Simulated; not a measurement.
**Single-point calculation of TaCuN2 (part 1 of 2)**

- system: TaCuN2 (R-3m, 4 atoms in the cell)
- method: DFT PBEsol+U+J, spin-orbit coupling, plane waves, PAW, U = 4 eV, J = 0.7 eV on Ta atom 1 d; U = 4 eV, J = 0.7 eV on Cu atom 2 d

The structure derives from an entry of the Crystallography Open Database. It belongs to a series of runs on one base structure; here: from atoms, default search. Figures and captions count atoms from 1; the log counts them from 0 in places.

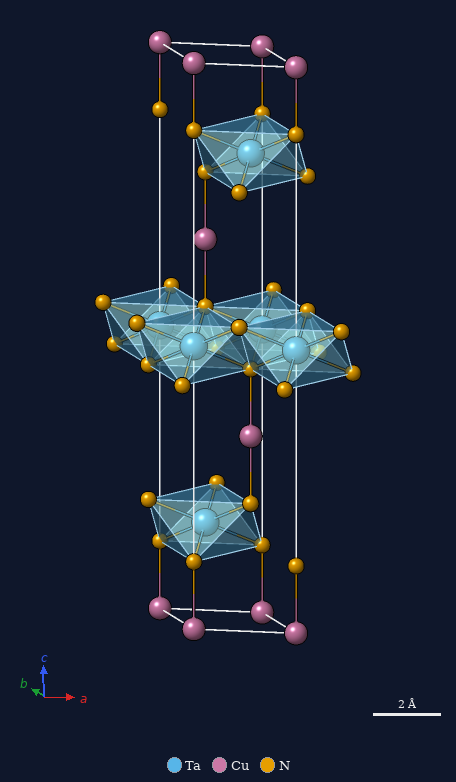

Figure 1. The structure as given in the input (polyhedral view of the cell 3 times as large as that of the calculation, set on its symmetry axes, seen slightly off an axis; polyhedra are completed across the faces of the cell). An atom can appear more than once, as a periodic image.

## Input file
```yaml
crystal:
  lattice:
    - [1.56800068, 0.90528562, 5.81266905]
    - [-1.56800068, 0.90528562, 5.81266905]
    - [0.0, -1.81057123, 5.81266905]
  atoms:
    - { symbol: Ta, position: [0.5, 0.5, 0.5], spin: 1.0, spin_axis: [0.57735, 0.57735, 0.57735] }
    - { symbol: Cu, position: [0.0, 0.0, 0.0], spin: 1.0, spin_axis: [-0.57735, -0.57735, -0.57735] }
    - { symbol: "N", position: [0.119, 0.119, 0.119] }
    - { symbol: "N", position: [0.881, 0.881, 0.881] }
basis:
  ecutwfc: 420
  ecutrho_ratio: 4
kpoints:
  mp_grid: { grid: [7, 7, 7] }
hamiltonian:
  xc: pbesol
  hubbard:
    sites:
      - { site: 0, l: d, u: 4.0, j: 0.7 }
      - { site: 1, l: d, u: 4.0, j: 0.7 }
scf:
  occupations: { method: gaussian, width: 0.05 }
output:
  forces: true
  stress: true
  eigenvalues: true
  populations: true
  hubbard: { sites: [{ site: 0, l: d }, { site: 1, l: d }] }
  write_density: true
  write_potential: true
  elf: true
  volumetric_format: npy
magnetization:
  noncollinear: true
  spin_orbit: true
```

Launched with:
```bash
dft run input.yaml --threads 4 --pin off --max-ram 6144MiB --backend cpu --events-out ev --progress --plain --runs-dir out
```

## Log
```
Warning: output.stress: scf.convergence.dr2_threshold = 1e-7 eV (the SCF's general default) is looser than the 4e-10 eV advised for a printed stress (1e-10 eV for each atom of the cell: 4). What an SCF threshold leaves in a stress goes as its square root, and in the free energy as the threshold itself, and one threshold admits the most on a small cell: of the crystals measured, under no hybrid functional and no lock of the moments, on runs that ended without the residual-converged pass, on stresses that held no estimate of that error, the worst erred by over 100 MPa in a component at 1e-7 eV an atom and by under 5 at 1e-10. Set scf.convergence.dr2_threshold to 4e-10 eV or tighter. The threshold is an SCF's pass mark: one that does not reach it within its budget of iterations ends unconverged, or closes short of it on a stop that the run arms, and scf.convergence.dr2_threshold's page says what that costs each kind of run
basis.fft_grid_basis auto: the FFT boxes are laid along the combinations [[1, -1, 0], [0, 1, 0], [0, -1, 1]] of the cell's own vectors, 3.136, 6.088 and 3.136 Å long. The dense box has 24×45×24 points. Along the cell's own vectors, as sized, it would have 45×45×45, 3.52 times as many. basis.fft_grid_basis: typed keeps the cell's own vectors: state it where this run's energies or levels are differenced outside the engine with another run's, or held beside a run that keeps those vectors. Those combinations have planes normal to reciprocal vector 3, as the cell's own vectors have. Each planar average written beside output.write_density, output.write_potential has a row for each plane of the box: 24. The volumetric files lie along those combinations, not along the cell's own vectors: a cube or XSF file states them, and fields.json those of NumPy files.
Ta: projections on atomic orbitals take those of the free atom [Kr 4d10 4f14] 5s2 5p6 5d3 6s2, of charge +0.00 (hamiltonian.pseudopotentials.projection_atoms); the dataset's partial waves leave at most 1.2e-6 of an orbital's norm unspanned inside its sphere
Cu: projections on atomic orbitals take those of the free atom [Ne] 3s2 3p6 3d10 4s1, of charge +0.00 (hamiltonian.pseudopotentials.projection_atoms); the dataset's partial waves leave at most 2.0e-9 of an orbital's norm unspanned inside its sphere
N: projections on atomic orbitals take those of the free atom [He] 2s2 2p3, of charge +0.00 (hamiltonian.pseudopotentials.projection_atoms); the dataset's partial waves leave at most 3.0e-12 of an orbital's norm unspanned inside its sphere
Engine: dft, aarch64-unknown-linux-gnu
Pseudopotentials: kind: paw_fr
Pseudopotential: Ta, paw_fr, valence charge 13, recommended cutoff 420 eV (normal), Ta.paw#standard-fr
Pseudopotential: Cu, paw_fr, valence charge 19, recommended cutoff 420 eV (normal), Cu.paw#standard-fr
Pseudopotential: N, paw_fr, valence charge 5, recommended cutoff 420 eV (normal), N.paw#standard-fr
Functional definition: PBEsol
  exchange = pbesol_x
  correlation = pbesol_c
Crystal: 4 atoms, lattice volume = 49.506 Å³
Basis set: ecut = 420 eV, 973 PW (Γ), FFT grids on a1−a2, a2, −a2+a3, exchange–correlation on 48×90×48 points (8 copies of the dense FFT grid, shifted against one another)
Bands: 52, of which v1, the nominal top of the filled ones, is band 42 counted from 1 (41 counted from 0)
Symmetry: 2 space group operations
Magnetic group: BNS 2.4 (UNI 4), of the structure as read, at distance tolerance 3.7e-5 Å
k-points: 172 of 343
Projection manifold: j_resolved (fully-relativistic pseudo-atomic orbitals)
Non-local potential: Ta, projectors of the file, l = 0: 3, l = 1: 4, l = 2: 4, l = 3: 2
Non-local potential: Cu, projectors of the file, l = 0: 3, l = 1: 4, l = 2: 6, l = 3: 2
Non-local potential: N, projectors of the file, l = 0: 2, l = 1: 4, l = 2: 2
PAW form: soft (Blöchl's): semilocal exchange-correlation on the pseudo side does not see the compensation charge
PAW frozen core: Ta, regenerated for the run's functional, and the local potential with it (the file was generated under x = pbe(κ = 0.804, μ = 0.2195149727645171), c = pbe(β = 0.06672455060314922))
PAW frozen core: Cu, regenerated for the run's functional, and the local potential with it (the file was generated under x = pbe(κ = 0.804, μ = 0.2195149727645171), c = pbe(β = 0.06672455060314922))
PAW frozen core: N, regenerated for the run's functional, and the local potential with it (the file was generated under x = pbe(κ = 0.804, μ = 0.2195149727645171), c = pbe(β = 0.06672455060314922))
PAW one-centre angular grid: Ta, 590 points (default); XC on 64 Gauss nodes
PAW one-centre angular grid: Cu, 590 points (default); XC on 64 Gauss nodes
PAW one-centre angular grid: N, 110 points (default); XC on 64 Gauss nodes
Initial density: superposition of atomic densities (chi_scale 0.1, normalization cell, long waves kept (reshape's long-wave potential 0.09 eV rms))
Starting moments: Σ|m| = 2 μB on 2 of 4 sites
Initial wavefunctions: pseudopotential atomic-orbital guess
Functional: x = pbesol(κ = 0.804, μ = 0.12345679012345678), c = pbesol(β = 0.046)
SCF iter   1: F=—  HF=-17173.332767 eV  |F-HF|=—  |Δ(HF+E_count)|=         —  Δρ=1.37e-1  dr2=9.80e0  dr2_m=1.74e0  ethr=3.10e-3  |M|=2.83e-4 ∫|m|=5.06e-1 μB  |m|>n=0.0e0 m-floor=0.0e0 τ_xc=4.7e-16 mc-row=0.0e0  β_m=0.30  ⟨swp⟩=7.9  Hψ=42699  notcnv=0  defer=49
preconditioner: auto → none  [insulator: Δε(μ)=0.765 eV  Ē_g=9.285 eV  σ=0.050 eV  W_gap=1.00  n_scr=16 (ndim 8)  ℏωp=26.9 eV  f_vac=0.000  D(μ)=0.00/eV (n_scr^D=0)  ε∞_Penn≈9.4]
SCF iter   2: F=—  HF=-17171.730804 eV  |F-HF|=—  |Δ(HF+E_count)|=    1.60e0  Δρ=6.59e-2  dr2=1.52e0  dr2_m=1.22e0  ethr=3.10e-3  |M|=6.80e-4 ∫|m|=3.24e-1 μB  |m|>n=0.0e0 m-floor=0.0e0 τ_xc=3.5e-5 mc-row=0.0e0  β_m=0.30  ⟨swp⟩=3.0  Hψ=19847  notcnv=0  defer=428
SCF iter   3: F=—  HF=-17171.582339 eV  |F-HF|=—  |Δ(HF+E_count)|=   1.48e-1  Δρ=4.12e-2  dr2=3.39e-1  dr2_m=5.77e-1  ethr=3.10e-3  |M|=3.34e-4 ∫|m|=3.07e-1 μB  |m|>n=0.0e0 m-floor=0.0e0 τ_xc=3.6e-5 mc-row=0.0e0  β_m=0.30  ⟨swp⟩=2.1  Hψ=14413  notcnv=0  defer=380
SCF iter   4: F=—  HF=-17171.631889 eV  |F-HF|=—  |Δ(HF+E_count)|=   4.95e-2  Δρ=3.11e-2  dr2=7.71e-2  dr2_m=3.29e-1  ethr=8.07e-4  |M|=4.50e-4 ∫|m|=2.43e-1 μB  |m|>n=0.0e0 m-floor=0.0e0 τ_xc=3.4e-5 mc-row=0.0e0  β_m=0.30  ⟨swp⟩=2.0  Hψ=13625  notcnv=0  defer=380
SCF iter   5: F=—  HF=-17171.676771 eV  |F-HF|=—  |Δ(HF+E_count)|=   4.49e-2  Δρ=2.28e-2  dr2=4.37e-3  dr2_m=1.77e-1  ethr=1.84e-4  |M|=3.06e-4 ∫|m|=2.01e-1 μB  |m|>n=0.0e0 m-floor=0.0e0 τ_xc=2.8e-5 mc-row=0.0e0  β_m=0.30  ⟨swp⟩=2.0  Hψ=13100  notcnv=0  defer=380
SCF iter   6: F=—  HF=-17171.701456 eV  |F-HF|=—  |Δ(HF+E_count)|=   2.47e-2  Δρ=1.70e-2  dr2=4.27e-4  dr2_m=9.87e-2  ethr=1.04e-5  |M|=2.66e-4 ∫|m|=1.65e-1 μB  |m|>n=0.0e0 m-floor=0.0e0 τ_xc=2.3e-5 mc-row=0.0e0  β_m=0.30  ⟨swp⟩=2.0  Hψ=13461  notcnv=0  defer=380
SCF iter   7: F=—  HF=-17171.715589 eV  |F-HF|=—  |Δ(HF+E_count)|=   1.41e-2  Δρ=1.27e-2  dr2=1.20e-4  dr2_m=5.49e-2  ethr=1.02e-6  |M|=2.06e-4 ∫|m|=1.35e-1 μB  |m|>n=0.0e0 m-floor=0.0e0 τ_xc=1.8e-5 mc-row=0.0e0  β_m=0.30  ⟨swp⟩=2.7  Hψ=15328  notcnv=0  defer=380
Mixer restart at iter 7: flushing history
spin-set hold released at iteration 7 (site moments contracting): the magnetisation degrees of freedom join the quasi-Newton model from the next iteration; the mixer history was flushed
SCF iter   8: F=—  HF=-17171.723571 eV  |F-HF|=—  |Δ(HF+E_count)|=   7.98e-3  Δρ=9.50e-3  dr2=5.39e-5  dr2_m=3.07e-2  ethr=2.86e-7  |M|=1.62e-4 ∫|m|=1.11e-1 μB  |m|>n=0.0e0 m-floor=0.0e0 τ_xc=1.3e-5 mc-row=0.0e0  β_m=0.65  ⟨swp⟩=3.0  Hψ=17854  notcnv=0  defer=380
SCF iter   9: F=—  HF=-17171.737625 eV  |F-HF|=—  |Δ(HF+E_count)|=   1.41e-2  Δρ=6.19e-3  dr2=1.39e-2  dr2_m=1.94e-4  ethr=1.28e-7  |M|=3.85e-5 ∫|m|=2.58e-2 μB  |m|>n=0.0e0 m-floor=0.0e0 τ_xc=1.5e-6 mc-row=0.0e0  β_m=0.44  ⟨swp⟩=4.2  Hψ=23929  notcnv=0  defer=380
SCF iter  10: F=—  HF=-17171.734579 eV  |F-HF|=—  |Δ(HF+E_count)|=   3.05e-3  Δρ=7.55e-4  dr2=3.30e-5  dr2_m=1.94e-4  ethr=1.28e-7  |M|=2.23e-5 ∫|m|=2.59e-2 μB  |m|>n=0.0e0 m-floor=0.0e0 τ_xc=1.6e-6 mc-row=0.0e0  β_m=0.72  ⟨swp⟩=3.0  Hψ=21345  notcnv=0  defer=380
SCF iter  11: F=—  HF=-17171.734796 eV  |F-HF|=—  |Δ(HF+E_count)|=   2.17e-4  Δρ=4.06e-4  dr2=9.15e-6  dr2_m=5.60e-5  ethr=7.87e-8  |M|=1.11e-5 ∫|m|=1.40e-2 μB  |m|>n=0.0e0 m-floor=0.0e0 τ_xc=4.5e-7 mc-row=0.0e0  β_m=0.86  ⟨swp⟩=2.3  Hψ=14027  notcnv=0  defer=380
SCF iter  12: F=—  HF=-17171.734918 eV  |F-HF|=—  |Δ(HF+E_count)|=   1.22e-4  Δρ=4.28e-4  dr2=1.65e-4  dr2_m=1.85e-6  ethr=2.18e-8  |M|=1.53e-6 ∫|m|=2.36e-3 μB  |m|>n=0.0e0 m-floor=0.0e0 τ_xc=2.2e-8 mc-row=0.0e0  β_m=0.60  ⟨swp⟩=3.0  Hψ=19830  notcnv=0  defer=380
SCF iter  13: F=—  HF=-17171.734877 eV  |F-HF|=—  |Δ(HF+E_count)|=   4.14e-5  Δρ=3.93e-5  dr2=4.47e-7  dr2_m=5.24e-7  ethr=2.18e-8  |M|=9.07e-7 ∫|m|=9.54e-4 μB  |m|>n=0.0e0 m-floor=0.0e0 τ_xc=7.5e-9 mc-row=0.0e0  β_m=0.79  ⟨swp⟩=3.0  Hψ=18197  notcnv=0  defer=380
SCF iter  14: F=—  HF=-17171.734878 eV  |F-HF|=—  |Δ(HF+E_count)|=   1.05e-6  Δρ=4.85e-5  dr2=1.72e-6  dr2_m=3.51e-8  ethr=1.07e-9  |M|=2.84e-7 ∫|m|=2.74e-4 μB  |m|>n=0.0e0 m-floor=0.0e0 τ_xc=6.0e-10 mc-row=0.0e0  β_m=0.79  ⟨swp⟩=3.0  Hψ=17149  notcnv=0  defer=380
SCF iter  15: F=—  HF=-17171.734877 eV  |F-HF|=—  |Δ(HF+E_count)|=   4.38e-7  Δρ=4.49e-6  dr2=8.69e-9  dr2_m=3.95e-9  ethr=2.38e-10  |M|=1.40e-7 ∫|m|=9.52e-5 μB  |m|>n=0.0e0 m-floor=0.0e0 τ_xc=9.2e-11 mc-row=0.0e0  β_m=0.78  ⟨swp⟩=14.3  Hψ=66478  notcnv=0
SCF iter  16: F=—  HF=-17171.734877 eV  |F-HF|=—  |Δ(HF+E_count)|=   2.24e-9  Δρ=1.34e-6  dr2=2.45e-10  dr2_m=6.02e-10  ethr=2.07e-11  |M|=5.21e-8 ∫|m|=3.70e-5 μB  |m|>n=0.0e0 m-floor=0.0e0 τ_xc=1.9e-11 mc-row=0.0e0  β_m=0.88  ⟨swp⟩=7.2  Hψ=47275  notcnv=0
SCF iter  17: F=—  HF=-17171.734877 eV  |F-HF|=—  |Δ(HF+E_count)|=  9.64e-10  Δρ=4.43e-7  dr2=4.80e-11  dr2_m=6.63e-11  ethr=1.00e-12  |M|=1.39e-8 ∫|m|=1.17e-5 μB  |m|>n=0.0e0 m-floor=0.0e0 τ_xc=2.4e-12 mc-row=0.0e0  β_m=0.92  ⟨swp⟩=6.9  Hψ=41805  notcnv=0
SCF iter  18: F=-17171.734877 eV  HF=-17171.734877 eV  |F-HF|=4.73e-11  |Δ(HF+E_count)|=  9.46e-11  Δρ=3.69e-7  dr2=4.58e-11  dr2_m=1.58e-12  ethr=1.00e-12  |M|=1.20e-9 ∫|m|=1.70e-6 μB  |m|>n=0.0e0 m-floor=0.0e0 τ_xc=6.1e-15 mc-row=0.0e0  ⟨swp⟩=6.0  Hψ=39878  notcnv=0
WARN: the starting moments were not kept: the SCF closed with an absolute magnetisation of 1.6e-6 μB, where they sum to 2 μB in size (2 sites). That is at most 0.1 of that sum. Measured as dr2_m measures the in/out step, that magnetisation stands 5.7e-13 eV from none, at or under the dr2_threshold of 1.0e-7 eV: it is no larger than a step whose dr2_m would equal this threshold. The system may hold no moment; this SCF shows only that its start led to no more than that. To try another start: raise the starting moments (crystal.atoms[].spin, magnetization.per_species, magnetization.initial_magnetization, or on a non-collinear deck that types none of these the spinor_matrix: blocks that start its atoms; where the total moment is fixed, keep their sum and leave initial_magnetization as it is; typed ones take the place of any that the run laid by itself, positive ones on a crystal's lanthanoids without a Hubbard term where scf.initial_density.shell_occupations: [] is typed) or, if the notice of its spin-set hold's release reads "site moments contracting" or "site moments show no strong build", lengthen the hold (scf.mixing.spin_hold: { on: { confirm: 4 } }). Each may lead to a state that holds a moment. A second SCF, from the converged charge density, with the starting moments and any scf.initial_density.shell_occupations laid on it anew, would have followed, and was not run: the deck does not ask for one (magnetization.retry_lost_moments is false, the default). To let it run, set magnetization.retry_lost_moments: true and run the deck again, where that key's refused combinations let it; where memory then withholds it, that run's warning says so.
SCF 1 converged in 18 iterations: F = -17171.734877 eV  dr2 = 4.58e-11
  greatest PAW one-centre occupation: 1.000 electrons in one spin orbital (limit 2), on the Cu atom at site 1 (counted from 0), in its partial waves of l = 0
```

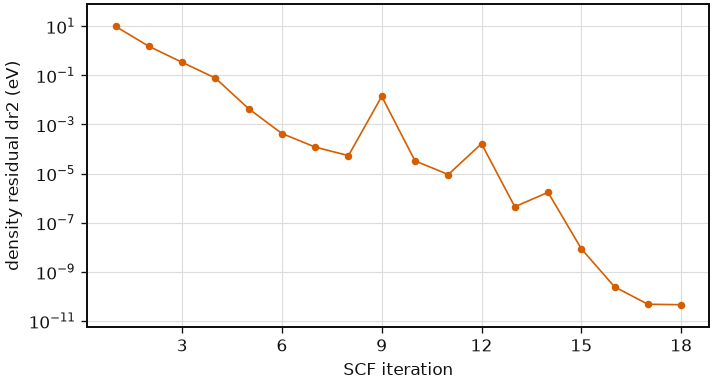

Figure 2. Convergence of the self-consistent field: density residual dr2 against the SCF iteration. The residual falls unevenly and jumps up by a factor of two or more 3 times on the way down.

Timing: the run behind this (4 atoms in its input) took 79 s on 4 threads of Arm Neoverse V2, with a peak memory of 1.6 GiB. The host was shared, so the time is rough. The program was a development build.
